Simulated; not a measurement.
# Dielectric function of Si

Si, cubic, space group Fd3̄m (No. 227); a = 5.427 Å. The program computed the response with r²SCAN, from independent transitions between the bands, on a mesh of 10 × 10 × 10 k-points, with Gaussian lines of 0.17 eV full width.

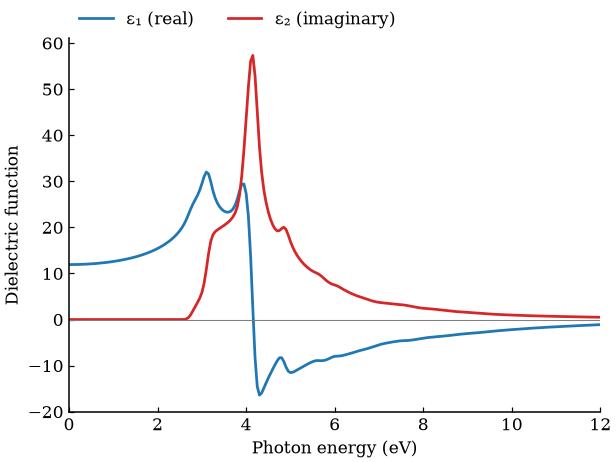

With the ions held still, the dielectric constant at zero frequency is 11.92; its root, 3.45, is the refractive index between the lattice vibrations and the gap. ε₂ is largest at 4.2 eV, where it reaches 57.3. ε₁ turns negative at 4.2 eV. The smallest vertical gap on the mesh is 2.74 eV.

Weak waves in the curves can still stem from the k-mesh. The attraction between electron and hole is left out; it would move strength to lower energies. Local fields are left out too. The smallest gap of all, 0.75 eV on the mesh, is indirect; the weak absorption that sets in there needs phonons and is missing here. r²SCAN as a rule gives too small gaps, so direct absorption probably starts at a higher energy in the real crystal.

The crystal structure behind this run, an ordinary form of Si, was measured under non-ambient conditions.

Run time: 11 s on 4 threads of Arm Neoverse N1, shared host (SCF and optical response, r2SCAN, Si, 2 atoms, k-mesh 7×7×7, cutoff 500 eV, dense mesh 10×10×10).
